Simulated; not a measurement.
# Run report: HgBr, single-point calculation (part 1 of 2)

- system: HgBr (4 atoms in the cell)
- method: DFT, HSE06, plane waves, PAW, no spin polarisation (unnamed code)

The structure derives from an entry of the Crystallography Open Database. The geometry comes from this level: r2scan-rvv10. Figures and captions count atoms from 1; the log counts them from 0 in places.

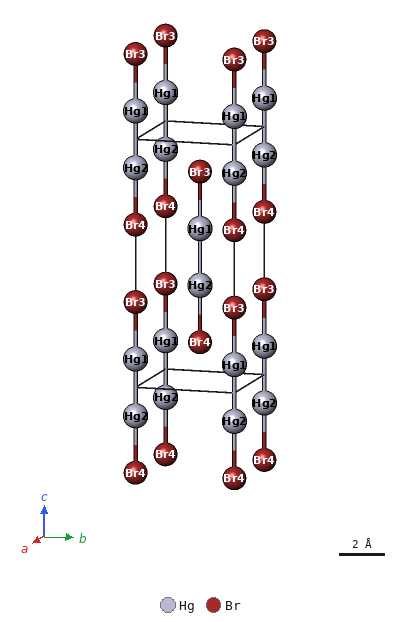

Figure 1. The input geometry (ball-and-stick view of the cell 2 times as large as that of the calculation, set on its symmetry axes, seen slightly off an axis; atoms are numbered from 1 in the order of the input). An atom can appear more than once, as a periodic image.

### Input
```yaml
crystal:
  lattice:
    - [-2.3028695464, 2.3028695464, 5.630453223]
    - [2.3028695464, -2.3028695464, 5.630453223]
    - [2.3028695464, 2.3028695464, -5.630453223]
  atoms:
    - { symbol: Hg, position: [0.114459408, 0.114459408, 0.0] }
    - { symbol: Hg, position: [0.885540592, 0.885540592, 0.0] }
    - { symbol: Br, position: [0.3440044754, 0.3440044754, 0.0] }
    - { symbol: Br, position: [0.6559955246, 0.6559955246, 0.0] }
kpoints:
  mp_grid: { grid: [4, 4, 4] }
  band_path:
    path:
      - [0.0, 0.0, 0.0]
      - [0.0, 0.0, 0.5]
      - [0.25, 0.25, 0.25]
      - [0.0, 0.5, 0.0]
      - [0.5, 0.5, -0.5]
      - [0.291820765, 0.708179235, -0.291820765]
      - [-0.291820765, 0.291820765, 0.291820765]
      - [-0.0836415299, 0.0836415299, 0.5]
      - [0.5, 0.5, -0.0836415299]
      - [0.210937, -0.210938, 0.210938]
      - [0.3125, 0.3125, -0.3125]
      - [0.35, 0.35, -0.35]
    npoints: 1
hamiltonian:
  xc: hse06
scf:
  occupations: { method: fixed }
  n_extra_bands: 5
output:
  forces: true
  stress: true
  eigenvalues: true
  write_density: true
  write_potential: true
  elf: true
  volumetric_format: npy
```

Run as:
```bash
dft run input.yaml --threads 4 --pin off --max-ram 3686MiB --backend cpu --events-out ev --progress --plain --runs-dir out
```

### The program's output
```
Warning: output.stress: scf.convergence.dr2_threshold = 1e-7 eV (the SCF's general default) is looser than the 4e-10 eV advised for a printed stress (1e-10 eV for each atom of the cell: 4). What an SCF threshold leaves in a stress goes as its square root, and in the free energy as the threshold itself, and one threshold admits the most on a small cell: of the crystals measured, under no hybrid functional and no lock of the moments, on runs that ended without the residual-converged pass, on stresses that held no estimate of that error, the worst erred by over 100 MPa in a component at 1e-7 eV an atom and by under 5 at 1e-10. Set scf.convergence.dr2_threshold to 4e-10 eV or tighter. The threshold is an SCF's pass mark: one that does not reach it within its budget of iterations ends unconverged, or closes short of it on a stop that the run arms, and scf.convergence.dr2_threshold's page says what that costs each kind of run
Warning: output.stress: scf.exx.energy_threshold = 1e-6 eV is looser than the 4e-8 eV advised for a stress under a hybrid functional (1e-8 eV for each atom of the cell: 4). Every SCF of the exchange loop can meet its threshold on dr2 while the loop round them stops early: no threshold on dr2 bounds what that leaves in the stress. Set scf.exx.energy_threshold to 4e-8 eV or tighter. The threshold is the loop's pass mark: a loop that does not reach it within its budget of cycles ends unconverged, and scf.exx.energy_threshold's page has the law
scf.n_extra_bands = 5 over 27 filled bands (N_el = 54.0): the run solves 32 bands
Engine: dft, x86_64-unknown-linux-gnu
Pseudopotentials: kind: paw
Pseudopotential: Hg, paw, valence charge 20, recommended cutoff 420 eV (normal), Hg.paw
Pseudopotential: Br, paw, valence charge 7, recommended cutoff 420 eV (normal), Br.paw
Functional definition: HSE06
  parameter a = 0.25
  parameter omega = 0.11/bohr
  exchange = pbe_x - a*pbe_x_sr(omega) + a*exact_x_sr(omega)
  correlation = pbe_c
davidson cushion auto → on  (no smearing: the cushion is to keep the highest requested band from converging to the state above it; pin scf.eigensolver.cushion to override)
Crystal: 4 atoms, lattice volume = 119.438 Å³
Basis set: ecut = 420 eV, 2355 PW (Γ), exchange–correlation on 90×90×90 points (8 copies of the dense FFT grid, shifted against one another)
Bands: 32, of which v1, the nominal top of the filled ones, is band 27 counted from 1 (26 counted from 0)
Symmetry: 16 space group operations
Space group: I4/mmm (ITA 139), of the structure as read, at distance tolerance 4.9e-5 Å
k-points: 13 of 64
Non-local potential: Hg, projectors of the file, l = 0: 3, l = 1: 2, l = 2: 2, l = 3: 1
Non-local potential: Br, projectors of the file, l = 0: 2, l = 1: 2, l = 2: 2
PAW form: soft (Blöchl's): semilocal exchange-correlation on the pseudo side does not see the compensation charge
PAW frozen core: Hg, regenerated for the run's functional, and the local potential with it (the file was generated under x = pbe(κ = 0.804, μ = 0.2195149727645171), c = pbe(β = 0.06672455060314922))
PAW frozen core: Br, regenerated for the run's functional, and the local potential with it (the file was generated under x = pbe(κ = 0.804, μ = 0.2195149727645171), c = pbe(β = 0.06672455060314922))
PAW one-centre angular grid: Hg, 590 points (default); XC on 64 Gauss nodes
PAW one-centre angular grid: Br, 110 points (default); XC on 64 Gauss nodes
Initial density: superposition of atomic densities (neutral atoms: chi_scale 0, normalization atom), corrected by the library's trained network
Initial wavefunctions: pseudopotential atomic-orbital guess
Functional: x = pbe(κ = 0.804, μ = 0.2195149727645171), c = pbe(β = 0.06672455060314922), warm-up for x = pbe(κ = 0.804, μ = 0.2195149727645171) + 0.25 (exact − pbe) at short range (hse, ω = 0.20786987370883472 Å⁻¹), c = pbe(β = 0.06672455060314922); HSE06 as pw.x's `hse` composes it (authors' and Libxc's form: `xc: wpbeh`)
SCF iter   1: F=—  HF=-33194.893245 eV  |F-HF|=—  |Δ(HF+E_count)|=         —  Δρ=2.54e-3  dr2=6.50e-3  ethr=1.77e-3  ⟨swp⟩=8.9  Hψ=1821  notcnv=0
preconditioner: auto → none  [insulator: Δε(μ)=1.979 eV  Ē_g=10.283 eV  n_scr=32 (ndim 8)  ℏωp=20.9 eV  f_vac=0.077]
iter 2 solved again at ethr=9.01e-7 eV; its pass at ethr=1.20e-5 eV (dr2=4.86e-4 eV) is discarded
SCF iter   2: F=—  HF=-33194.892176 eV  |F-HF|=—  |Δ(HF+E_count)|=   1.07e-3  Δρ=5.97e-4  dr2=4.88e-4  ethr=9.01e-7  ⟨swp⟩=2.2  Hψ=2290  notcnv=0  defer=1
SCF iter   3: F=-33194.892143 eV  HF=-33194.892123 eV  |F-HF|=1.94e-5  |Δ(HF+E_count)|=   5.32e-5  Δρ=3.01e-4  dr2=5.89e-5  ethr=9.01e-7  ⟨swp⟩=3.2  Hψ=1198  notcnv=0
SCF 1 stopped early in 3 iterations: F = -33194.892143 eV  dr2 = 5.89e-5
  greatest PAW one-centre occupation: 1.000 electrons in one spin orbital (limit 2), on the Hg atom at site 1 (counted from 0), in its partial waves of l = 0
Initial density: handed on by an earlier stage of this run
Initial wavefunctions: those handed on with the density
Functional: x = pbe(κ = 0.804, μ = 0.2195149727645171) + 0.25 (exact − pbe) at short range (hse, ω = 0.20786987370883472 Å⁻¹), c = pbe(β = 0.06672455060314922); HSE06 as pw.x's `hse` composes it (authors' and Libxc's form: `xc: wpbeh`)
Exchange kernel: α = 0.2500, screened, ω = 0.2079 Å⁻¹, Wigner–Seitz truncation, v(0) = 1044.4307 eV·Å³, q-mesh 4×4×4, nearest image of the exchange supercell L = 18.42 Å, pair-density grid 25×25×25, without the augmentation charges, whose exchange is taken in its separable form by FFT convolution over the k-point mesh (sized by the pseudopotential files, 36×36×25 at the most), smooth part of the exact exchange by density-matrix convolution
Frozen-core exchange: fock
SCF iter   1: F=—  HF=-33205.365583 eV  |F-HF|=—  |Δ(HF+E_count)|=         —  Δρ=7.43e-3  dr2=5.05e-2  ethr=1.09e-6  ⟨swp⟩=6.5  Hψ=2050  notcnv=0
preconditioner: auto → none  [insulator: Δε(μ)=2.804 eV  Ē_g=12.067 eV  n_scr=32 (ndim 8)  ℏωp=20.9 eV  f_vac=0.077]
SCF iter   2: F=—  HF=-33205.348713 eV  |F-HF|=—  |Δ(HF+E_count)|=   1.69e-2  Δρ=2.90e-3  dr2=5.77e-3  ethr=1.09e-6  ⟨swp⟩=4.0  Hψ=1601  notcnv=0
SCF iter   3: F=—  HF=-33205.364560 eV  |F-HF|=—  |Δ(HF+E_count)|=   1.58e-2  Δρ=1.77e-3  dr2=2.22e-3  ethr=1.09e-6  ⟨swp⟩=4.0  Hψ=1429  notcnv=0
SCF iter   4: F=—  HF=-33205.363861 eV  |F-HF|=—  |Δ(HF+E_count)|=   7.00e-4  Δρ=4.29e-4  dr2=1.18e-4  ethr=1.09e-6  ⟨swp⟩=3.0  Hψ=1197  notcnv=0
SCF iter   5: F=—  HF=-33205.364126 eV  |F-HF|=—  |Δ(HF+E_count)|=   2.65e-4  Δρ=1.44e-4  dr2=3.01e-5  ethr=1.63e-7  ⟨swp⟩=3.5  Hψ=1152  notcnv=0
SCF iter   6: F=-33205.364116 eV  HF=-33205.364118 eV  |F-HF|=2.22e-6  |Δ(HF+E_count)|=   7.67e-6  Δρ=3.80e-5  dr2=4.56e-6  ethr=5.24e-8  ⟨swp⟩=3.0  Hψ=1191  notcnv=0
SCF 2 stopped early in 6 iterations: F = -33205.364116 eV  dr2 = 4.56e-6
  Residual-converged pass: ⟨swp⟩=4.0  Hψ=1255  notcnv=0  max |occ|·‖R‖ = 6.1e-6 eV (tolerance 6.7e-6 eV)  dr2=4.59e-6  dr2_onsite=8.64e-8  max |Δocc| = 0.0e0
  greatest PAW one-centre occupation: 1.001 electrons in one spin orbital (limit 2), on the Hg atom at site 1 (counted from 0), in its partial waves of l = 0
hybrid outer 1: dexx = +1.956e-2 eV, tail = 6.62e-5 eV
Exchange kernel: α = 0.2500, screened, ω = 0.2079 Å⁻¹, Wigner–Seitz truncation, v(0) = 1044.4307 eV·Å³, q-mesh 4×4×4, nearest image of the exchange supercell L = 18.42 Å, pair-density grid 25×25×25, without the augmentation charges, whose exchange is taken in its separable form by FFT convolution over the k-point mesh (sized by the pseudopotential files, 36×36×25 at the most), smooth part of the exact exchange by density-matrix convolution
Frozen-core exchange: fock
SCF iter   1: F=—  HF=-33205.364648 eV  |F-HF|=—  |Δ(HF+E_count)|=         —  Δρ=5.35e-5  dr2=1.24e-6  ethr=6.13e-7  ⟨swp⟩=3.0  Hψ=1043  notcnv=0
preconditioner: auto → none  [insulator: Δε(μ)=2.858 eV  Ē_g=12.015 eV  n_scr=32 (ndim 8)  ℏωp=20.9 eV  f_vac=0.081]
SCF iter   2: F=—  HF=-33205.364648 eV  |F-HF|=—  |Δ(HF+E_count)|=   4.18e-7  Δρ=1.83e-5  dr2=2.21e-7  ethr=2.19e-9  ⟨swp⟩=4.0  Hψ=1262  notcnv=0
SCF iter   3: F=—  HF=-33205.364648 eV  |F-HF|=—  |Δ(HF+E_count)|=   4.21e-8  Δρ=6.99e-6  dr2=1.61e-8  ethr=3.63e-10  ⟨swp⟩=3.0  Hψ=1167  notcnv=0
SCF iter   4: F=—  HF=-33205.364648 eV  |F-HF|=—  |Δ(HF+E_count)|=   3.20e-8  Δρ=2.02e-6  dr2=3.93e-9  ethr=2.65e-11  ⟨swp⟩=3.7  Hψ=1248  notcnv=0  defer=2
SCF iter   5: F=-33205.364648 eV  HF=-33205.364648 eV  |F-HF|=7.28e-12  |Δ(HF+E_count)|=  3.57e-10  Δρ=3.24e-7  dr2=9.11e-11  ethr=7.06e-12  ⟨swp⟩=3.0  Hψ=1123  notcnv=0
SCF 3 converged in 5 iterations: F = -33205.364648 eV  dr2 = 9.11e-11
  Residual-converged pass: ⟨swp⟩=3.4  Hψ=1092  notcnv=0  max |occ|·‖R‖ = 4.3e-7 eV (tolerance 4.4e-7 eV)  dr2=8.31e-11  dr2_onsite=1.59e-11  max |Δocc| = 0.0e0
hybrid outer 2: dexx = +8.623e-7 eV, tail = 3.61e-8 eV, Δε = 1.08e-3 eV (about 2.51e-5 eV left of the loop's levels), ΔF = 1.15e-2 eV/Å (tail 1.29e-3)
Exchange kernel: α = 0.2500, screened, ω = 0.2079 Å⁻¹, Wigner–Seitz truncation, v(0) = 1044.4307 eV·Å³, q-mesh 4×4×4, nearest image of the exchange supercell L = 18.42 Å, pair-density grid 25×25×25, without the augmentation charges, whose exchange is taken in its separable form by FFT convolution over the k-point mesh (sized by the pseudopotential files, 36×36×25 at the most), smooth part of the exact exchange by density-matrix convolution
Frozen-core exchange: fock
SCF iter   1: F=—  HF=-33205.364649 eV  |F-HF|=—  |Δ(HF+E_count)|=         —  Δρ=2.33e-6  dr2=2.58e-9  ethr=3.35e-10  ⟨swp⟩=3.3  Hψ=1010  notcnv=0
preconditioner: auto → none  [insulator: Δε(μ)=2.858 eV  Ē_g=12.014 eV  n_scr=32 (ndim 8)  ℏωp=20.9 eV  f_vac=0.081]
SCF iter   2: F=-33205.364649 eV  HF=-33205.364649 eV  |F-HF|=3.64e-11  |Δ(HF+E_count)|=  5.24e-10  Δρ=5.54e-7  dr2=1.79e-10  ethr=4.26e-12  ⟨swp⟩=3.0  Hψ=1206  notcnv=0
SCF 4 converged in 2 iterations: F = -33205.364649 eV  dr2 = 1.79e-10
  Residual-converged pass: ⟨swp⟩=3.0  Hψ=936  notcnv=0  max |occ|·‖R‖ = 4.3e-7 eV (tolerance 4.4e-7 eV)  dr2=1.79e-10  dr2_onsite=1.21e-11  max |Δocc| = 0.0e0
```

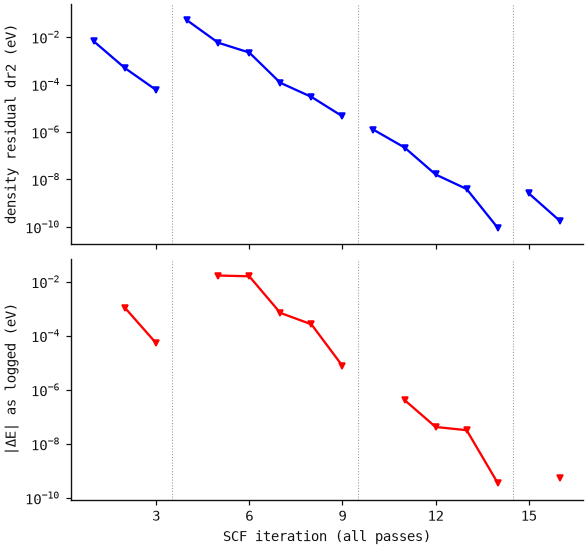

Figure 2. Convergence of the self-consistent field: density residual dr2 and size of the energy change against the SCF iteration. The run starts with a semilocal functional; after that each stretch between dotted lines is one SCF of the hybrid functional between two exact rebuilds of the exchange operator by the outer loop. Early passes are stopped at a loose threshold. The passes take 3, 6, 5 and 2 iterations.

```
hybrid outer 3: dexx = +8.199e-10 eV, tail = 3.98e-10 eV, Δε = 2.15e-4 eV (about 2.55e-5 eV left of the loop's levels), ΔF = 6.43e-4 eV/Å (tail 3.85e-4)
NSCF: frozen V_eff on 12 k-points
hybrid SCF converged: 3 outer / 13 inner (+3 warm-up), last move |dexx| = 8.20e-10 eV, tail = 3.98e-10 eV
Stability not checked: this state was not tested for a lower state beside it, because the functional holds exact exchange (a hybrid, or Hartree-Fock), whose exchange loop this test does not read (fock_operator; see scf.lower_state_search)
Free energy (F): -33205.364649 eV
Frozen-core exchange: fock
Harris-Foulkes:  -33205.364649 eV  (|F-HF|=3.64e-11)
Internal energy: -33205.364649 eV  (E = F + TS)
E sigma→0 (E₀):  -33205.364649 eV
Fermi energy:    5.599211 eV
--- Per-component energies (eV) ---
  E_band       = -1175.377914
  E_kinetic    = 1472.963854
  E_local      = -7534.566630  (includes V_loc(G=0)·N_el)
  E_nonlocal   = 291.284991
  E_hartree    = 3180.226276
  E_xc         = -766.367975
  E_vxc        = -579.166671  (∫ρ·V_xc dr)
  E_exx        = -181.682167  (= α·E_x^exact, valence–valence)
  E_paw        = -24413.638694  (= ΣΔE_a)
  E_vpaw       = -822.983940  (= ΣTr[D̂ρ^β])
  E_aug_tail   = 0.001885  (compensation charges beyond the density's cutoff)
  E_ewald      = -5249.195566
  E_core_change = -4.390622  (= ΣΔE_core)
  E_smearing   = -0.000000  (= −TS)
  E_closure    = -0.000000  (closes the sum)
  Σ components = -33205.364649   (vs F -33205.364649, Δ=0.00e0)
--- Forces (eV/Å), atoms counted from 1 ---
  atom   1  Hg     0.00000000     0.00000000     0.12684713
  atom   2  Hg     0.00000000    -0.00000000    -0.12684713
  atom   3  Br     0.00000000    -0.00000000    -0.12880021
  atom   4  Br     0.00000000    -0.00000000     0.12880021
  max |Σ_I F_I| component: 7.63e-17 eV/Å
```

The HSE06 single point behind this (4 atoms in its input) took 92 s of wall time on 4 threads of Intel Xeon Platinum 8259CL (Skylake/Cascade Lake), with a peak memory of 1.9 GiB. The host was shared, and the unnamed code was a development build.
